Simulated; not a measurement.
# Si₂ (triplet): wave-function methods side by side at distance Si1–Si2 = 3.152 Å, cc-pVDZ

Aim: climb from Hartree-Fock through coupled cluster and multireference methods for Si₂ (triplet) at one geometry and basis, and see what each rung misses.

Program: an electronic-structure code, Gaussian basis. Level of theory: cc-pVDZ, core rule «outside noble gas», up to 10 orbitals frozen. These are calculated values, not measurements.

The runs, in order: UHF; CCSD(T) on ROHF; CCSD(T) on UHF; BCCD(T) on ROHF; CISD; CCSDT(Q) on ROHF; CCSDT(Q) on UHF; CASSCF and MRCISD+Q, 4 electrons in 4 orbitals; CASSCF and NEVPT2, 4 electrons in 4 orbitals; CASSCF and MRCISD+Q, 8 electrons in 8 orbitals; CASSCF and NEVPT2, 8 electrons in 8 orbitals.

24 further runs of the same task are left out: 1 for a mislabelled method, 20 that didn't finish, 3 set aside as unsound or not needed.

## 1. The geometry

The geometry derives from a PBE0/def2-TZVP stationary point (not a proven minimum). One bond is set to the value named and the two fragments are kept rigid.

2 atoms, charge 0, spin multiplicity 3.

Atoms are counted from 1 here; the program's logs count them from 0.

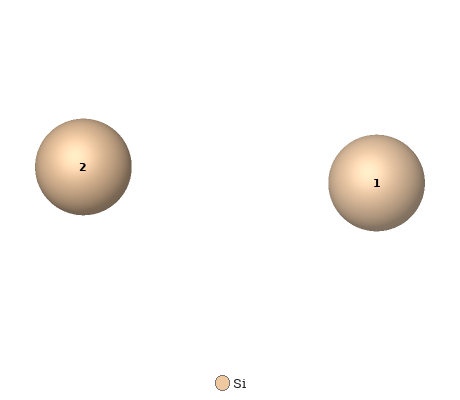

The structure; silicon light orange; atoms are numbered from 1 in the order of the file.

In the tables R marks a restricted open-shell determinant and U an unrestricted one; 'pair' is the active space of 4 electrons in 4 orbitals; 'valence' is the active space of 8 electrons in 8 orbitals; energies count from the table's Hartree-Fock row.

## 2. UHF

in.yaml

```yaml
crystal:
  periodic: [false, false, false]
  atoms:
    - {symbol: Si, position_ang: [0.000000, 0.000000, 0.000000]}
    - {symbol: Si, position_ang: [0.000000, 0.000000, 3.152000]}
basis:
  gaussian: {orbitals: cc-pVDZ}
magnetization: {spin_polarized: true, initial_magnetization: 2}
hamiltonian: {xc: hf}
output: {orbitals: {seedname: orbitals}}
```

Run with:

```bash
$ dft run in.yaml --threads 1 --pin off --events-out ev --progress --plain --max-ram 2393MiB
```

Output (excerpt; [...] marks lines left out):

```text
Functional definition: HF
  name "HF"
  cite "Fock, Z. Phys. 61, 126 (1930) doi:10.1007/BF01340294"
  parent pbe
[...]
370 factors; integrals over basis functions are off by at most 1.1e-3 eV
[...]
mean field -15720.16676665 eV, -577.7054731626 hartree, gradient 4.7e-6 eV, S^2 3.004318; 20 other end points of the search recorded, 0 dependent functions left out
reference -15720.16676665 eV, -577.7054731626 hartree; 15, 13 occupied and 21, 23 virtual orbitals, 370 factors
Total energy: -15720.16676665 eV, -577.7054731626 hartree
```

It took 3.2 s on 1 thread of Arm Neoverse V1, shared host.

From the report: ⟨S²⟩ of the determinant 3.004 (pure triplet: 2.00). The determinant is far from a pure spin state, so its energy mixes those of several spin states (harmless only where they are near-degenerate, as at dissociation).

## 3. CCSD(T) on ROHF

in.yaml

```yaml
crystal:
  periodic: [false, false, false]
  atoms:
    - {symbol: Si, position_ang: [0.000000, 0.000000, 0.000000]}
    - {symbol: Si, position_ang: [0.000000, 0.000000, 3.152000]}
basis:
  gaussian: {orbitals: cc-pVDZ}
magnetization: {spin_polarized: false, initial_magnetization: 2}
correlation: {method: ccsd_t, electrons: outside_noble_gas}
```

Same command.

Output (excerpt; [...] marks lines left out):

```text
Functional definition: HF
  name "HF"
  cite "Fock, Z. Phys. 61, 126 (1930) doi:10.1007/BF01340294"
  parent pbe
[...]
370 factors; integrals over basis functions are off by at most 1.1e-3 eV
[...]
mean field -15719.65672084 eV, -577.6867293247 hartree, gradient 3.2e-6 eV, S^2 2.000000; 33 other end points of the search recorded, 0 dependent functions left out
[...]
determinant -15719.65672084 eV, -577.6867293247 hartree, with singles and doubles -15724.17343149 eV, -577.8527153795 hartree
determinant -15719.43018477 eV, -577.6784042779 hartree, with singles and doubles -15723.84633786 eV, -577.8406949104 hartree
determinant -15719.13173384 eV, -577.6674364086 hartree, with singles and doubles -15724.00058616 eV, -577.8463634310 hartree
determinant -15719.09403598 eV, -577.6660510375 hartree, with singles and doubles -15724.04690547 eV, -577.8480656341 hartree
[...]
determinant -15718.83602239 eV, -577.6565692130 hartree, with singles and doubles -15724.04153181 eV, -577.8478681557 hartree
determinant -15718.11693968 eV, -577.6301434110 hartree, with singles and doubles -15723.67179087 eV, -577.8342804268 hartree
[...]
unrestricted determinant -15720.16676665 eV, -577.7054731626 hartree, S^2 3.0043
10 core orbitals not correlated: weight in the atoms' cores, before any rotation towards them, 1.000 or more for the frozen orbitals, at most 0.000 for the correlated occupied ones
reference -15718.83602239 eV, -577.6565692130 hartree; 5, 3 occupied and 21, 23 virtual orbitals, 370 factors
second order -4.52596132 eV of doubles, -0.03387077 eV of singles
cycle   1  -4.74766773 eV  change   -7.9e-1 eV  update   1.1e-1
[...]
cycle  14  -5.20550742 eV  change   -7.7e-7 eV  update   9.2e-7
perturbative correction -0.43704456 eV, -0.0160610915 hartree
WARN: the results are in doubt because among natural orbitals full CI differs from the method by -0.130 eV
Total energy: -15724.47857437 eV, -577.8639291737 hartree
In doubt: among natural orbitals full CI differs from the method by -0.130 eV
```

Run time: 13 s. Hardware: 1 thread of Arm Neoverse V1, shared host.

From the report: correlation -5.6426 eV; T1 0.028; largest double amplitude 0.20. The program marks this result as in doubt; its last lines say why.

## 4. CCSD(T) on UHF

Edit in.yaml of step 3 so:

```diff
@@ -7,3 +7,3 @@
   gaussian: {orbitals: cc-pVDZ}
-magnetization: {spin_polarized: false, initial_magnetization: 2}
+magnetization: {spin_polarized: true, initial_magnetization: 2}
 correlation: {method: ccsd_t, electrons: outside_noble_gas}
```

Same command.

Output (excerpt; [...] marks lines left out):

```text
Functional definition: HF
  name "HF"
  cite "Fock, Z. Phys. 61, 126 (1930) doi:10.1007/BF01340294"
  parent pbe
[...]
370 factors; integrals over basis functions are off by at most 1.1e-3 eV
[...]
mean field -15720.16676665 eV, -577.7054731626 hartree, gradient 4.7e-6 eV, S^2 3.004318; 58 other end points of the search recorded, 0 dependent functions left out
determinant -15720.16676665 eV, -577.7054731626 hartree, with singles and doubles -15723.90434811 eV, -577.8428267480 hartree
determinant -15720.02524341 eV, -577.7002722794 hartree, with singles and doubles -15724.03940856 eV, -577.8477901280 hartree
determinant -15720.00496624 eV, -577.6995271071 hartree, with singles and doubles -15724.13007353 eV, -577.8511220042 hartree
determinant -15719.99483231 eV, -577.6991546923 hartree, with singles and doubles -15723.83083578 eV, -577.8401252197 hartree
[...]
determinant -15719.64135917 eV, -577.6861647940 hartree, with singles and doubles -15723.85096621 eV, -577.8408649993 hartree
determinant -15719.24743032 eV, -577.6716881757 hartree, with singles and doubles -15724.07981300 eV, -577.8492749636 hartree
determinant -15718.89957002 eV, -577.6589045453 hartree, with singles and doubles -15724.04458317 eV, -577.8479802914 hartree
10 core orbitals not correlated: weight in the atoms' cores, before any rotation towards them, 1.000 or more for the frozen orbitals, at most 0.000 for the correlated occupied ones
reference -15719.85101704 eV, -577.6938695785 hartree; 5, 3 occupied and 21, 23 virtual orbitals, 370 factors
second order -3.12071694 eV of doubles, -0.00000000 eV of singles
cycle   1  -4.33235800 eV  change    1.3e-5 eV  update   2.3e-5
[...]
cycle   3  -4.33237141 eV  change   -3.1e-6 eV  update   3.9e-6
perturbative correction -0.24780559 eV, -0.0091066876 hartree
Total energy: -15724.43119404 eV, -577.8621879788 hartree
```

It took 20 s on 1 thread of Arm Neoverse V1, shared host.

From the report: ⟨S²⟩ of the determinant 2.026 (pure triplet: 2.00); correlation -4.5802 eV; T1 0.066; largest double amplitude 0.20.

## 5. BCCD(T) on ROHF

in.yaml

```yaml
crystal:
  periodic: [false, false, false]
  atoms:
    - {symbol: Si, position_ang: [0.000000, 0.000000, 0.000000]}
    - {symbol: Si, position_ang: [0.000000, 0.000000, 3.152000]}
basis:
  gaussian: {orbitals: cc-pVDZ}
magnetization: {spin_polarized: false, initial_magnetization: 2}
correlation: {method: bccd_t, electrons: outside_noble_gas}
```

Launched as before.

Output (excerpt; [...] marks lines left out):

```text
Functional definition: HF
  name "HF"
  cite "Fock, Z. Phys. 61, 126 (1930) doi:10.1007/BF01340294"
  parent pbe
[...]
370 factors; integrals over basis functions are off by at most 1.1e-3 eV
[...]
mean field -15719.65672084 eV, -577.6867293247 hartree, gradient 3.2e-6 eV, S^2 2.000000; 33 other end points of the search recorded, 0 dependent functions left out
[...]
determinant -15719.65672084 eV, -577.6867293247 hartree, with singles and doubles -15724.17343149 eV, -577.8527153795 hartree
determinant -15719.43018477 eV, -577.6784042779 hartree, with singles and doubles -15723.84633786 eV, -577.8406949104 hartree
determinant -15719.13173384 eV, -577.6674364086 hartree, with singles and doubles -15724.00058616 eV, -577.8463634310 hartree
determinant -15719.09403598 eV, -577.6660510375 hartree, with singles and doubles -15724.04690547 eV, -577.8480656341 hartree
[...]
determinant -15718.83602239 eV, -577.6565692130 hartree, with singles and doubles -15724.04153181 eV, -577.8478681557 hartree
determinant -15718.11693968 eV, -577.6301434110 hartree, with singles and doubles -15723.67179087 eV, -577.8342804268 hartree
[...]
unrestricted determinant -15720.16676665 eV, -577.7054731626 hartree, S^2 3.0043
10 core orbitals not correlated: weight in the atoms' cores, before any rotation towards them, 1.000 or more for the frozen orbitals, at most 0.000 for the correlated occupied ones
reference -15718.83602239 eV, -577.6565692130 hartree; 5, 3 occupied and 21, 23 virtual orbitals, 370 factors
second order -4.52596132 eV of doubles, -0.03387077 eV of singles
cycle   1  -5.17424702 eV  change    3.1e-2 eV  update   9.2e-3
[...]
cycle  10  -5.17434032 eV  change    2.2e-7 eV  update   1.5e-6
perturbative correction -0.45873917 eV, -0.0168583536 hartree
WARN: the results are in doubt because among natural orbitals full CI differs from the method by -0.132 eV
Total energy: -15724.46910188 eV, -577.8635810660 hartree
In doubt: among natural orbitals full CI differs from the method by -0.132 eV
```

It took 13 s on 1 thread of Arm Neoverse V1, shared host.

From the report: correlation -5.6331 eV; largest double amplitude 0.20. The program marks this result as in doubt; its last lines say why.

## 6. CISD

Edit in.yaml of step 5 so:

```diff
@@ -8,2 +8,2 @@
 magnetization: {spin_polarized: false, initial_magnetization: 2}
-correlation: {method: bccd_t, electrons: outside_noble_gas}
+correlation: {active_space: {ras: {orbitals: [3, 2, 21], electrons: 8, max_holes: 2, max_particles: 2}, fixed_orbitals: true}}
```

Same command.

Output (excerpt; [...] marks lines left out):

```text
Functional definition: HF
  name "HF"
  cite "Fock, Z. Phys. 61, 126 (1930) doi:10.1007/BF01340294"
  parent pbe
[...]
370 factors; integrals over basis functions are off by at most 1.1e-3 eV
[...]
mean field -15719.65672084 eV, -577.6867293247 hartree, gradient 3.2e-6 eV, S^2 2.000000; 23 other end points of the search recorded, 0 dependent functions left out
reference -15719.65672084 eV, -577.6867293247 hartree; 15, 13 occupied and 21, 23 virtual orbitals, 370 factors
state -15723.78506019 eV, -577.8384429978 hartree
Total energy: -15723.78506019 eV, -577.8384429978 hartree
```

It took 2.3 s on 1 thread of Arm Neoverse V1, shared host.

From the report: 9,250 determinants.

## 7. CCSDT(Q) on ROHF

Edit in.yaml of step 6 so:

```diff
@@ -8,2 +8,2 @@
 magnetization: {spin_polarized: false, initial_magnetization: 2}
-correlation: {active_space: {ras: {orbitals: [3, 2, 21], electrons: 8, max_holes: 2, max_particles: 2}, fixed_orbitals: true}}
+correlation: {method: ccsdt_q, electrons: outside_noble_gas}
```

Launched as before.

Output (excerpt; [...] marks lines left out):

```text
Functional definition: HF
  name "HF"
  cite "Fock, Z. Phys. 61, 126 (1930) doi:10.1007/BF01340294"
  parent pbe
[...]
662 factors; integrals over basis functions are off by at most 1.2e-7 eV
[...]
mean field -15719.65674913 eV, -577.6867303644 hartree, gradient 3.9e-6 eV, S^2 2.000000; 36 other end points of the search recorded, 0 dependent functions left out
[...]
determinant -15719.65674913 eV, -577.6867303644 hartree, with singles and doubles -15724.17347625 eV, -577.8527170246 hartree
determinant -15719.43021213 eV, -577.6784052833 hartree, with singles and doubles -15723.84638656 eV, -577.8406967002 hartree
determinant -15719.13176100 eV, -577.6674374064 hartree, with singles and doubles -15724.00063808 eV, -577.8463653389 hartree
determinant -15719.09406943 eV, -577.6660522671 hartree, with singles and doubles -15724.04694884 eV, -577.8480672279 hartree
[...]
determinant -15718.83608658 eV, -577.6565715722 hartree, with singles and doubles -15724.04158025 eV, -577.8478699359 hartree
determinant -15718.11698416 eV, -577.6301450454 hartree, with singles and doubles -15723.67182088 eV, -577.8342815296 hartree
[...]
unrestricted determinant -15720.16678841 eV, -577.7054739624 hartree, S^2 3.0043
10 core orbitals not correlated: weight in the atoms' cores, before any rotation towards them, 1.000 or more for the frozen orbitals, at most 0.000 for the correlated occupied ones
reference -15718.83608658 eV, -577.6565715722 hartree; 5, 3 occupied and 21, 23 virtual orbitals, 662 factors
second order -4.52593895 eV of doubles, -0.03387077 eV of singles
cycle   1  -4.74766125 eV  change   -7.9e-1 eV  update   1.2e-1
[...]
cycle  25  -5.70455625 eV  change    9.8e-8 eV  update   1.5e-7
perturbative correction -0.08741846 eV, -0.0032125692 hartree
WARN: these amplitudes may be one of several solutions (largest doubles amplitude 0.29, level shift 2.00 eV)
Total energy: -15724.62806129 eV, -577.8694227168 hartree
```

Run time: 34 s. Hardware: 1 thread of Arm Neoverse V1, shared host; peak memory 0.28 GiB.

From the report: correlation -5.7920 eV; T1 0.029; largest double amplitude 0.29. The report flags that the cluster equations may have other roots.

(Continued in part 2 of 2.)
